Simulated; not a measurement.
# Li₂NH seen along its three axes

Li₂NH in the trigonal space group R3m; a = 3.498 Å and c = 8.786 Å. This is the relaxed structure, by LDA.

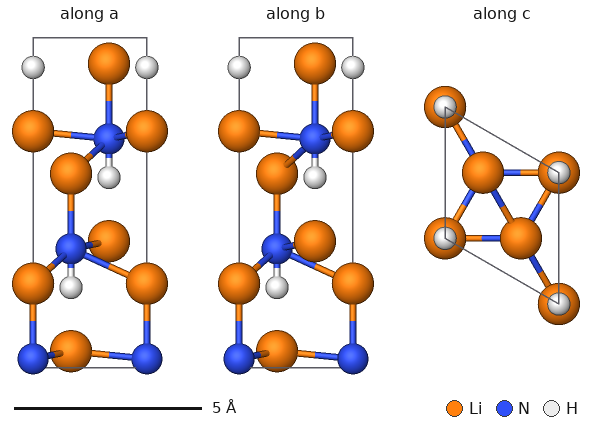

Down c the outline of the cell is a rhombus with angles of 60° and 120°, 3.50 Å on a side. The other two views show the cell's height c = 8.79 Å.

Atoms that lie behind one another merge in such a view: the 24 balls drawn show at 16 places down a, 16 places down b and 6 places down c.

The structure is taken as given: this run doesn't tell whether it is the form that the compound takes at room conditions.

Cost of the run (cell relaxation, LDA, Li2HN, 4 atoms, k-mesh 9×9×9, cutoff 420 eV): 4.3 s of wall time on 4 threads of Intel Xeon Platinum 8375C at 2.90GHz (Ice Lake), shared host.
